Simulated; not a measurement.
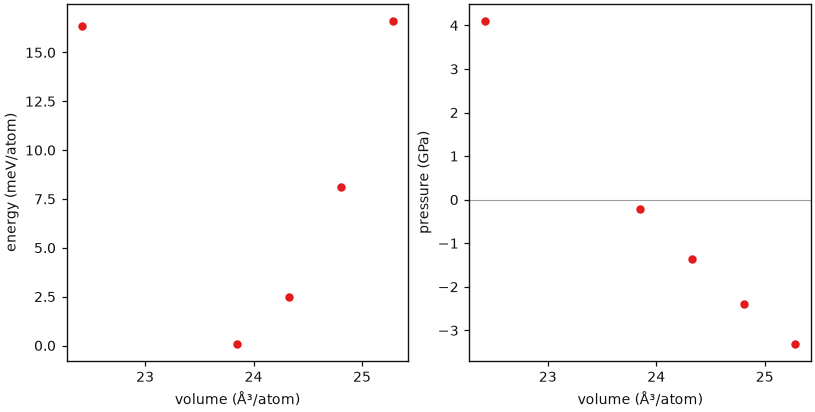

The figure shows the energy and pressure against volume for CdPbS₂, space group R-3m (No. 166).

Structure:
```
Pb Cd S
1.0
     2.03929    1.17738    6.62259
    -2.03929    1.17738    6.62259
     0.00000   -2.35477    6.62259
Pb Cd S
1 1 2
Direct
  0.50000 0.50000 0.50000
  0.00000 0.00000 0.00000
  0.25872 0.25872 0.25872
  0.74128 0.74128 0.74128
```

Method: all-electron LAPW DFT, no spin polarisation; energies at scaled volumes of the given cell, shape and fractions fixed, counted from the fit's minimum, third-order Birch-Murnaghan fit. Level: PBE.

- k mesh: 8×8×8
- occupations: Fermi–Dirac
- smearing width: 0.05 eV
- potentials: all electron LAPW, scalar relativistic
- program settings: basis error eV/atom 0.001

The points at volume 22.90 Å³/atom and 23.37 Å³/atom are left out of the plot. What values does the calculation give there?

| volume (Å³/atom) | energy (meV/atom) | pressure (GPa) |
| --- | --- | --- |
| 22.90 | 6.55 | 2.50 |
| 23.37 | 1.28 | 1.07 |

Keep in mind: spin-orbit coupling left out, heavy elements; shape and atomic fractions are frozen while scaling, which makes layered, chain and framework solids too stiff.

Run time: the PBE equation of state behind this (4 atoms in its input) took 3.3 min on 2 threads of Arm Neoverse V2. The host was shared, and the program was a development build.
